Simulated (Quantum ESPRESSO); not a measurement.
# Angle-resolved view of trilayer T-MgBr2, part 4 of 5

Wanted: the bands by layer, the work function or ionisation potential, and valence spectra of trilayer T-MgBr2.

Quantum ESPRESSO 7.5; DFT, PBEsol, plane waves, ultrasoft GBRV pseudopotentials, scalar-relativistic (the session's first sound run).

So far, gap on the k-mesh (eV): step 2 (relaxing the atoms) 4.55; step 3 (self-consistent run) 4.54.

## (6) With spin–orbit coupling: self-consistent run

This step: DFT, PBEsol, plane waves, norm-conserving PseudoDojo pseudopotentials, with spin-orbit coupling (Quantum ESPRESSO 7.5).

Spin–orbit coupling splits and shifts levels of heavy atoms, so the bands are solved again with spinors.

Contents of scf.in:

```
&control
  calculation = 'scf'
  prefix = 'pes'
  outdir = './tmp'
  pseudo_dir = './pp'
  tprnfor = .true.
/
&system
  ibrav = 0
  nat = 9
  ntyp = 2
  ecutwfc = 84.0
  ecutrho = 336.0
  occupations = 'smearing'
  nbnd = 100
  smearing = 'fd'
  degauss = 0.00147
  noncolin = .true.
  lspinorb = .true.
/
&electrons
  conv_thr = 5.4e-08
  mixing_beta = 0.3
  electron_maxstep = 120
  mixing_mode = 'local-TF'
/
ATOMIC_SPECIES
Br 79.9040 Br.upf
Mg 24.3050 Mg.upf
CELL_PARAMETERS angstrom
 3.810000230 0.000000000 0.000000000
 -1.905000110 3.299555450 0.000000000
 0.000000000 0.000000000 30.650000220
ATOMIC_POSITIONS crystal
Br 0.333333330 0.666666670 0.753130110
Mg 0.000000000 0.000000000 0.704104920
Br 0.666666670 0.333333330 0.655192750
Br 0.333333330 0.666666670 0.548940730
Mg 0.000000000 0.000000000 0.500000000
Br 0.666666670 0.333333330 0.451059270
Br 0.333333330 0.666666670 0.344807250
Mg 0.000000000 0.000000000 0.295895080
Br 0.666666670 0.333333330 0.246869890
K_POINTS automatic
12 12 1 0 0 0
```

The run is started by

```bash
$ OMP_NUM_THREADS=1 mpirun -n 4 pw.x -nk 4 -in scf.in > scf.out
```

Output:

```text
[banner, memory and clock lines left out]
Program PWSCF v.7.5 starts

          URL

     Message from routine setup:
     using ibrav=0 with symmetry is DISCOURAGED, use correct ibrav instead

     G-vector sticks info

     bravais-lattice index     =            0
     lattice parameter (alat)  =       7.1999  a.u.
     unit-cell volume          =    2600.2046 (a.u.)^3
     number of atoms/cell      =            9
     number of atomic types    =            2
     number of electrons       =        72.00
     number of Kohn-Sham states=          100
     kinetic-energy cutoff     =      84.0000  Ry
     charge density cutoff     =     336.0000  Ry
     scf convergence threshold =      5.4E-08
     mixing beta               =       0.3000
     number of iterations used =            8  local-TF  mixing
     Exchange-correlation= PBESOL
                           (   1   4  10   8   0   0   0)
     Non magnetic calculation with spin-orbit

     celldm(1)=   7.199857  celldm(2)=   0.000000  celldm(3)=   0.000000
     celldm(4)=   0.000000  celldm(5)=   0.000000  celldm(6)=   0.000000

     crystal axes: (cart. coord. in units of alat)
               a(1) = (   1.000000   0.000000   0.000000 )
               a(2) = (  -0.500000   0.866025   0.000000 )
               a(3) = (   0.000000   0.000000   8.044619 )

     reciprocal axes: (cart. coord. in units 2 pi/alat)
               b(1) = (  1.000000  0.577351 -0.000000 )
               b(2) = (  0.000000  1.154701  0.000000 )
               b(3) = (  0.000000 -0.000000  0.124307 )

     PseudoPot. # 1 for Br read from file:
     ./pp/Br.upf
     Pseudo is Norm-conserving + core correction, Zval =  7.0
     Generated using ONCVPSP code by D. R. Hamann
     Using radial grid of 1110 points, 10 beta functions with:
                l(1) =   0
                l(2) =   0
                l(3) =   1
                l(4) =   1
                l(5) =   1
                l(6) =   1
                l(7) =   2
                l(8) =   2
                l(9) =   2
               l(10) =   2

     PseudoPot. # 2 for Mg read from file:
     ./pp/Mg.upf
     Pseudo is Norm-conserving, Zval = 10.0
     Generated using ONCVPSP code by D. R. Hamann
     Using radial grid of 1510 points,  6 beta functions with:
                l(1) =   0
                l(2) =   0
                l(3) =   1
                l(4) =   1
                l(5) =   1
                l(6) =   1

     atomic species   valence    mass     pseudopotential
     Br                7.00    79.90400     Br( 1.00)
     Mg               10.00    24.30500     Mg( 1.00)

     12 Sym. Ops., with inversion, found

   Cartesian axes

     site n.     atom                  positions (alat units)
         1        Br     tau(   1) = (  -0.0000000   0.5773500   6.0586448  )
         2        Mg     tau(   2) = (   0.0000000   0.0000000   5.6642558  )
         3        Br     tau(   3) = (   0.5000000   0.2886750   5.2707760  )
         4        Br     tau(   4) = (  -0.0000000   0.5773500   4.4160190  )
         5        Mg     tau(   5) = (   0.0000000   0.0000000   4.0223095  )
         6        Br     tau(   6) = (   0.5000000   0.2886750   3.6286000  )
         7        Br     tau(   7) = (  -0.0000000   0.5773500   2.7738430  )
         8        Mg     tau(   8) = (   0.0000000   0.0000000   2.3803632  )
         9        Br     tau(   9) = (   0.5000000   0.2886750   1.9859742  )

     number of k points=    19  Fermi-Dirac smearing, width (Ry)=  0.0015
                       cart. coord. in units 2pi/alat
        k(    1) = (   0.0000000   0.0000000   0.0000000), wk =   0.0069444
        k(    2) = (   0.0000000   0.0962251   0.0000000), wk =   0.0416667
        k(    3) = (   0.0000000   0.1924502   0.0000000), wk =   0.0416667
        k(    4) = (   0.0000000   0.2886753   0.0000000), wk =   0.0416667
        k(    5) = (   0.0000000   0.3849004   0.0000000), wk =   0.0416667
        k(    6) = (   0.0000000   0.4811254   0.0000000), wk =   0.0416667
        k(    7) = (   0.0000000  -0.5773505   0.0000000), wk =   0.0208333
        k(    8) = (   0.0833333   0.1443376   0.0000000), wk =   0.0416667
        k(    9) = (   0.0833333   0.2405627   0.0000000), wk =   0.0833333
        k(   10) = (   0.0833333   0.3367878   0.0000000), wk =   0.0833333
        k(   11) = (   0.0833333   0.4330129   0.0000000), wk =   0.0833333
        k(   12) = (   0.0833333   0.5292380   0.0000000), wk =   0.0833333
        k(   13) = (   0.1666667   0.2886753   0.0000000), wk =   0.0416667
        k(   14) = (   0.1666667   0.3849004   0.0000000), wk =   0.0833333
        k(   15) = (   0.1666667   0.4811254   0.0000000), wk =   0.0833333
        k(   16) = (   0.1666667   0.5773505   0.0000000), wk =   0.0416667
        k(   17) = (   0.2500000   0.4330129   0.0000000), wk =   0.0416667
        k(   18) = (   0.2500000   0.5292380   0.0000000), wk =   0.0833333
        k(   19) = (   0.3333333   0.5773505   0.0000000), wk =   0.0138889

     Dense  grid:   269977 G-vectors     FFT dimensions: (  45,  45, 360)

     Initial potential from superposition of free atoms

     starting charge      71.9975, renormalised to      72.0000

     negative rho (up, down):  3.037E-05 0.000E+00
     Starting wfcs are   78 randomized atomic wfcs +   22 random wfcs

     per-process dynamical memory:  1046.1 Mb

     Self-consistent Calculation

     iteration #  1     ecut=    84.00 Ry     beta= 0.30
     Davidson diagonalization with overlap
     ethr =  1.00E-02,  avg # of iterations =  5.7

     Threshold (ethr) on eigenvalues was too large:
     Diagonalizing with lowered threshold

     Davidson diagonalization with overlap
     ethr =  1.95E-04,  avg # of iterations =  8.9

     negative rho (up, down):  2.798E-08 0.000E+00

     total energy              =    -545.44497239 Ry
     estimated scf accuracy    <       0.13760020 Ry

     iteration #  2     ecut=    84.00 Ry     beta= 0.30
     Davidson diagonalization with overlap
     ethr =  1.91E-04,  avg # of iterations =  1.1

     negative rho (up, down):  7.421E-06 0.000E+00

     total energy              =    -545.40926423 Ry
     estimated scf accuracy    <       0.08698767 Ry

     iteration #  3     ecut=    84.00 Ry     beta= 0.30
     Davidson diagonalization with overlap
     ethr =  1.21E-04,  avg # of iterations =  3.9

     total energy              =    -545.41855282 Ry
     estimated scf accuracy    <       0.00474556 Ry

     iteration #  4     ecut=    84.00 Ry     beta= 0.30
     Davidson diagonalization with overlap
     c_bands:  1 eigenvalues not converged
[...]
iteration #  8     ecut=    84.00 Ry     beta= 0.30
     Davidson diagonalization with overlap
     c_bands:  2 eigenvalues not converged
     ethr =  8.91E-09,  avg # of iterations =  6.5

     total energy              =    -545.41842964 Ry
     estimated scf accuracy    <       0.00000425 Ry

     iteration #  9     ecut=    84.00 Ry     beta= 0.30
     Davidson diagonalization with overlap
     ethr =  5.90E-09,  avg # of iterations =  1.4

     negative rho (up, down):  2.026E-04 0.000E+00

     total energy              =    -545.41843153 Ry
     estimated scf accuracy    <       0.00000260 Ry

     iteration # 10     ecut=    84.00 Ry     beta= 0.30
     Davidson diagonalization with overlap
     ethr =  3.61E-09,  avg # of iterations =  2.0

     negative rho (up, down):  2.105E-04 0.000E+00

     total energy              =    -545.41843181 Ry
     estimated scf accuracy    <       0.00000084 Ry

     iteration # 11     ecut=    84.00 Ry     beta= 0.30
     Davidson diagonalization with overlap
     ethr =  1.16E-09,  avg # of iterations =  1.1

     negative rho (up, down):  2.970E-05 0.000E+00

     total energy              =    -545.41843044 Ry
     estimated scf accuracy    <       0.00000053 Ry

     iteration # 12     ecut=    84.00 Ry     beta= 0.30
     Davidson diagonalization with overlap
     ethr =  7.41E-10,  avg # of iterations =  4.4

     total energy              =    -545.41843024 Ry
     estimated scf accuracy    <       0.00000029 Ry

     iteration # 13     ecut=    84.00 Ry     beta= 0.30
     Davidson diagonalization with overlap
     ethr =  4.07E-10,  avg # of iterations =  1.6

     total energy              =    -545.41843019 Ry
     estimated scf accuracy    <       0.00000016 Ry

     iteration # 14     ecut=    84.00 Ry     beta= 0.30
     Davidson diagonalization with overlap
     ethr =  2.21E-10,  avg # of iterations =  1.2

     total energy              =    -545.41843032 Ry
     estimated scf accuracy    <       0.00000009 Ry

     iteration # 15     ecut=    84.00 Ry     beta= 0.30
     Davidson diagonalization with overlap
     ethr =  1.20E-10,  avg # of iterations =  3.2

     End of self-consistent calculation

          k = 0.0000 0.0000 0.0000 ( 33841 PWs)   bands (ev):

   -75.0664 -75.0664 -75.0601 -75.0601 -75.0601 -75.0601 -42.2008 -42.2008
   -42.1941 -42.1941 -42.1941 -42.1941 -41.9138 -41.9138 -41.9120 -41.9120
   -41.9068 -41.9068 -41.9068 -41.9068 -41.9055 -41.9055 -41.9055 -41.9055
   -14.9971 -14.9971 -14.9418 -14.9418 -14.8940 -14.8940 -14.4606 -14.4606
   -14.3913 -14.3913 -14.3404 -14.3404  -4.5288  -4.5288  -4.2655  -4.2655
    -3.9678  -3.9678  -2.3000  -2.3000  -1.8823  -1.8823  -1.7985  -1.7985
    -1.7607  -1.7607  -1.7307  -1.7307  -1.6169  -1.6169  -1.4552  -1.4552
    -1.4172  -1.4172  -1.4125  -1.4125  -1.3891  -1.3891  -1.3041  -1.3041
    -1.1095  -1.1095  -1.0776  -1.0776  -1.0697  -1.0697  -1.0463  -1.0463
     3.3207   3.3207   3.6923   3.6923   4.1649   4.1649   4.7193   4.7193
     4.7376   4.7376   4.7510   4.7510   5.8321   5.8321   6.0207   6.0208
     6.8794   6.8794   7.6002   7.6002   7.6142   7.6142   7.6702   7.6702
     7.6860   7.6860   7.7257   7.7257

          k = 0.0000 0.0962 0.0000 ( 33905 PWs)   bands (ev):

   -75.0664 -75.0664 -75.0601 -75.0601 -75.0601 -75.0601 -42.2009 -42.2009
   -42.1942 -42.1942 -42.1942 -42.1942 -41.9138 -41.9138 -41.9121 -41.9121
   -41.9068 -41.9068 -41.9068 -41.9068 -41.9056 -41.9056 -41.9056 -41.9056
   -14.9621 -14.9621 -14.9077 -14.9077 -14.8609 -14.8609 -14.4401 -14.4401
[...]
7.7339   7.7339   7.8200   7.8202

          k = 0.0000 0.1925 0.0000 ( 33906 PWs)   bands (ev):

[...]
7.6258   7.6259   7.8717   7.8720

          k = 0.0000 0.2887 0.0000 ( 33864 PWs)   bands (ev):

[...]
7.6679   7.6679   7.7296   7.7296

          k = 0.0000 0.3849 0.0000 ( 33866 PWs)   bands (ev):

[...]
7.8591   7.8591   8.1639   8.1641

          k = 0.0000 0.4811 0.0000 ( 33744 PWs)   bands (ev):

[...]
8.1086   8.1086   8.2070   8.2070

          k = 0.0000-0.5774 0.0000 ( 33720 PWs)   bands (ev):

[...]
8.1063   8.1063   8.3356   8.3356

          k = 0.0833 0.1443 0.0000 ( 33901 PWs)   bands (ev):

[...]
7.4661   7.4662   7.9198   7.9200

          k = 0.0833 0.2406 0.0000 ( 33877 PWs)   bands (ev):

[...]
7.4422   7.4422   7.6092   7.6092

          k = 0.0833 0.3368 0.0000 ( 33849 PWs)   bands (ev):

[...]
7.7002   7.7002   7.7770   7.7771

          k = 0.0833 0.4330 0.0000 ( 33769 PWs)   bands (ev):

[...]
7.9412   7.9412   8.1123   8.1124

          k = 0.0833 0.5292 0.0000 ( 33711 PWs)   bands (ev):

[...]
7.9855   7.9857   8.1900   8.1901

          k = 0.1667 0.2887 0.0000 ( 33849 PWs)   bands (ev):

[...]
7.2464   7.2464   7.5827   7.5827

          k = 0.1667 0.3849 0.0000 ( 33788 PWs)   bands (ev):

[...]
7.8389   7.8389   7.9004   7.9006

          k = 0.1667 0.4811 0.0000 ( 33721 PWs)   bands (ev):

[...]
7.8608   7.8608   7.9989   7.9989

          k = 0.1667 0.5774 0.0000 ( 33772 PWs)   bands (ev):

[...]
7.7491   7.7491   7.9258   7.9258

          k = 0.2500 0.4330 0.0000 ( 33739 PWs)   bands (ev):

[...]
8.0659   8.0660   8.2389   8.2392

          k = 0.2500 0.5292 0.0000 ( 33756 PWs)   bands (ev):

[...]
8.3473   8.3474   8.4126   8.4128

          k = 0.3333 0.5774 0.0000 ( 33732 PWs)   bands (ev):

[...]
-14.1668 -14.1668 -14.1666 -14.1666  -4.3313  -4.3313  -4.2593  -4.2593
    -4.1987  -4.1987  -3.9587  -3.9587  -3.8312  -3.8312  -3.7709  -3.7709
    -3.7101  -3.7101  -3.6345  -3.6345  -3.4963  -3.4963  -3.1697  -3.1697
    -3.0521  -3.0521  -2.9573  -2.9573  -2.1618  -2.1618  -2.0939  -2.0939
    -1.9453  -1.9453  -1.8595  -1.8595  -1.7525  -1.7525  -1.6514  -1.6514
     4.8313   4.8313   5.1435   5.1435   5.4613   5.4613   6.3976   6.3976
     6.4213   6.4213   6.8104   6.8104   6.8498   6.8498   7.3006   7.3006
     7.3710   7.3710   7.8727   7.8727   8.0171   8.0171   8.5408   8.5408
     8.6554   8.6554   8.6705   8.6705

     the Fermi energy is     0.9827 ev

!    total energy              =    -545.41843034 Ry
     estimated scf accuracy    <       0.00000004 Ry
     smearing contrib. (-TS)   =       0.00000000 Ry
     internal energy E=F+TS    =    -545.41843034 Ry

     The total energy is F=E-TS. E is the sum of the following terms:
     one-electron contribution =   -2666.27689055 Ry
     hartree contribution      =    1331.55275304 Ry
     xc contribution           =    -108.83799866 Ry
     ewald contribution        =     898.14370583 Ry

     convergence has been achieved in  15 iterations

     Forces acting on atoms (cartesian axes, Ry/au):

     atom    1 type  1   force =     0.00000000    0.00000000    0.00132148
     atom    2 type  2   force =     0.00000000   -0.00000000    0.00082125
     atom    3 type  1   force =     0.00000000    0.00000000   -0.00034994
     atom    4 type  1   force =     0.00000000    0.00000000    0.00025107
     atom    5 type  2   force =     0.00000000    0.00000000    0.00000000
     atom    6 type  1   force =     0.00000000    0.00000000   -0.00025107
     atom    7 type  1   force =     0.00000000   -0.00000000    0.00034994
     atom    8 type  2   force =     0.00000000    0.00000000   -0.00082125
     atom    9 type  1   force =     0.00000000    0.00000000   -0.00132148

     Total force =     0.002283     Total SCF correction =     0.000362
     SCF correction compared to forces is large: reduce conv_thr to get better values

     XML data file, charge density, pseudopotentials, collected wavefunctions

                                        0.00s GPU  (     428 calls)
```

Run time: 20 min. Hardware: 4 MPI ranks of Arm Neoverse V2, shared host.

This step gave:

```yaml
free_energy: -7420.7958 eV
fermi_energy: 0.9827 eV
gap_on_the_k_mesh: 4.367 eV
```

## (7) With spin–orbit coupling: planar potential

pp.x writes the bare plus Hartree potential and average.x takes its planar mean, whose flat part in the vacuum is the vacuum level.

Contents of pp.in:

```
&inputpp
  prefix = 'pes'
  outdir = './tmp'
  filplot = 'v.dat'
  plot_num = 11
/
```

Contents of average.in:

```
1
v.dat
1.0
400
3
3.779
```

The run is started by

```bash
$ OMP_NUM_THREADS=1 pp.x -in pp.in > pp.out
$ OMP_NUM_THREADS=1 average.x < average.in > average.out
```

Output:

```text
[banner, memory and clock lines left out]
Program POST-PROC v.7.5 starts

          URL

     ./tmp/pes.save/

     IMPORTANT: XC functional enforced from input :
     Exchange-correlation= PBESOL
                           (   1   4  10   8   0   0   0)
     Any further DFT definition will be discarded
     Please, verify this is what you really want

     G-vector sticks info

     Calling punch_plot, plot_num =  11
     Writing data to file  v.dat
     Message from routine chdens:
     namelist plot not found or invalid, exiting
```

Run time: 2.1 s. Hardware: 1 MPI rank.

Numbers from this step:

```
ionisation potential, upper face                                    : 7.146 eV
upper vacuum level less the lowest empty level (Kohn–Sham affinity) : 2.779 eV
ionisation potential, lower face                                    : 7.146 eV
```

The planar mean, electrostatic potential oscillates, so the rows of the table below give means over windows of 2 Å about each position, cut where the curve ends. Its maxima inside the range that stand out by 2 % of the span (Å: eV): 8.4: -0.810, 9.7: -0.846, 12.2: 6.70, 14.6: -0.859, 16.0: -0.859, 18.5: 6.70, 20.9: -0.846, 22.2: -0.810. Its minima: 7.6: -9.08, 9.0: -5.69, 10.6: -9.07, 13.9: -9.09, 15.3: -5.72, 16.8: -9.09, 20.1: -9.07, 21.6: -5.69, 23.1: -9.08.

From the valence-band maximum. Table of planar mean, electrostatic potential by z; means over each step:

| z (Å) | planar mean, electrostatic potential (eV) |
| --- | --- |
| 0 | 7.15 |
| 2 | 7.15 |
| 4 | 7.14 |
| 6 | 6.00 |
| 8 | -4.35 |
| 10 | -4.68 |
| 12 | 4.95 |
| 14 | -3.53 |
| 16 | -4.56 |
| 18 | 3.65 |
| 20 | -2.68 |
| 22 | -3.66 |
| 24 | 1.82 |
| 26 | 7.13 |
| 28 | 7.15 |
| 30 | 7.15 |

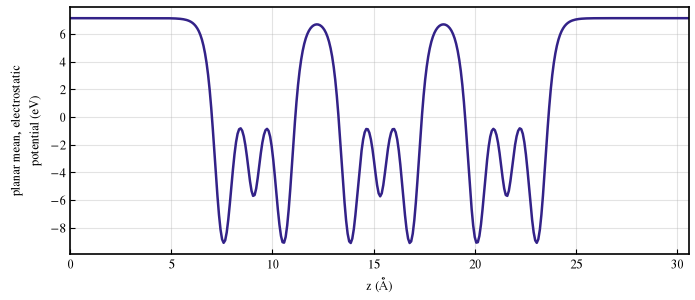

Planar mean, electrostatic potential, plotted against z.

(Continued in part 5 of 5.)

[Logs are printed without paths, hosts, clocks, repeated set-up lines and the standing remarks that a program may print on its own settings, such as how far it seeks lower states.]

[Hosts, paths, dates, database ids (printed as entryN), source tags and the programs' standing remarks are cut or masked in the printed files.]

[Maps of the electrostatic potential energy from the unnamed code leave out the sawtooth potential of an applied field or a dipole correction, so their vacuum need not be flat; work functions include it.]
